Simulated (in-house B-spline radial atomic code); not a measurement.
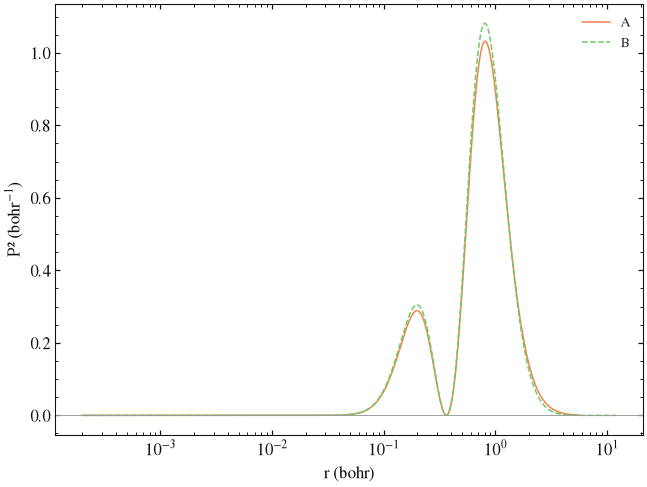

Md⁺ (Z = 101, 100 electrons) was computed in two configurations: [Rn] 5f13 7s1 (high spin); [Rn] 5f14. Level of theory: scalar-relativistic (spin-free one-electron X2C) PBE, spin-polarised, spherical fractional occupations, Fermi nucleus, basis-set limit. Computed with an in-house B-spline radial code. Radial functions and radii carry no picture-change correction.

The plot shows P² of the 5f down orbital in both runs.

Question: Assign A and B.

Answer: A is [Rn] 5f14 (⟨r⟩ = 1.15 bohr, eigenvalue −6.84 eV); B is [Rn] 5f13 7s1 (high spin) (⟨r⟩ = 1.09 bohr, eigenvalue −11.8 eV). The orbital is smaller where the other electrons screen the nucleus less.

Time and hardware: of two timed runs behind this, the shorter needed 0.57 s of wall time and the longer 0.58 s, on one thread (processor not recorded).
